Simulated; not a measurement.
CoSi

```
CELL_PARAMETERS angstrom
0.00000 2.78133 2.78133
2.78133 0.00000 0.00000
0.00000 2.78133 -2.78133
ATOMIC_POSITIONS crystal
Co 0.00000 0.00000 0.00000
Co 0.50000 0.00000 0.50000
Si 0.50000 0.50000 0.00000
Si 0.00000 0.50000 0.50000
```

Space group Pm-3m; a structure from a database of computed crystals, not necessarily the ambient phase; spin-polarised.

Level of theory: DFT, PBE, PAW with the program's default frozen-core files, scalar-relativistic.

The density is the valence pseudo-density of a PAW calculation; it isn't the true density close to the nuclei.

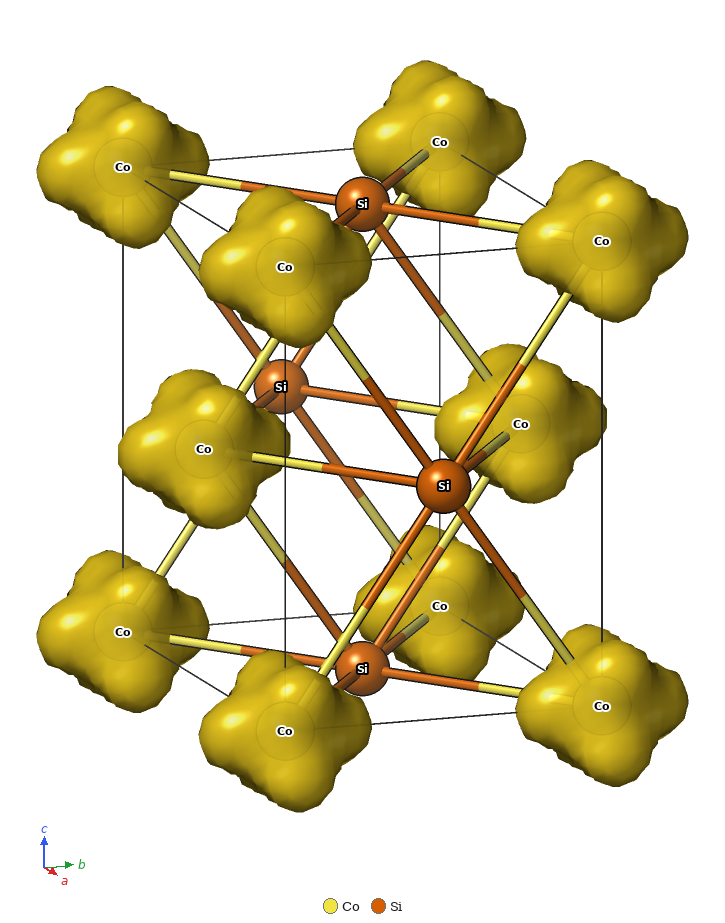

Figure 1. Isosurface of the spin density at +0.15 e/Å³ (yellow), seen slightly off an axis. Sticks mark near contacts.

### Where is the spin, and how is it ordered?

The spin density sits on Co: +0.6 μB (×2) in one cell of 4 atoms: parallel moments (a ferromagnetic arrangement) in this solution. The cell of the calculation (4 atoms) carries 1.2 μB of net spin moment.

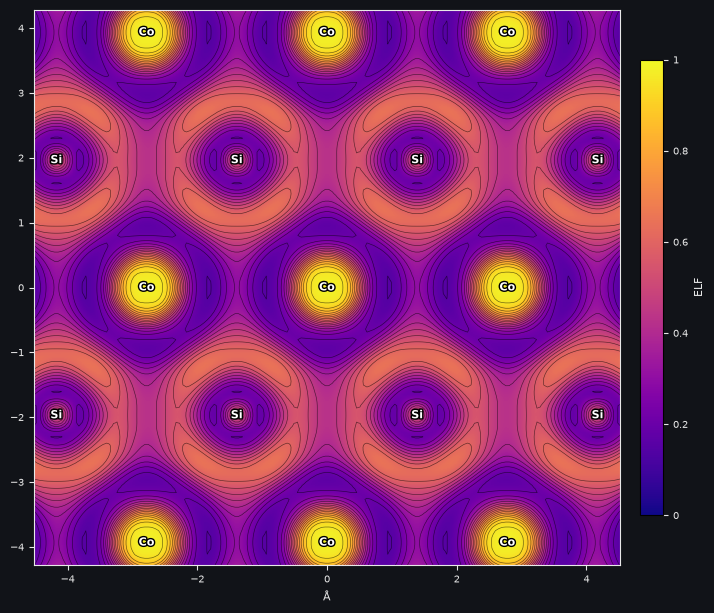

Figure 2. ELF on the (100) plane of the calculation cell.

### Read the bonding off the picture.

The section cuts through Co and Si sites. Co–Si (2.41 Å): the ELF peaks at about 0.65 in the valence shell of Si, 0.9 Å from its nucleus, and is about 0.45 at the midpoint. The features right at Co lie inside the PAW spheres, where the map follows smoothed inner orbitals and isn't to be read closely.

### Does the calculation make it a metal, or give it a gap?

It is metallic or semimetallic at this level of theory: no gap opens.

Timing: the run behind this (4 atoms in its input) took 27 s of wall time on 2 threads of Arm Neoverse N1, with a peak memory of 0.45 GiB. Command: `dft run input.yaml --threads 2 --pin off --max-ram 6144MiB --backend cpu --events-out ev --progress --plain --runs-dir out`. The host was shared with other jobs. The program was a development build.
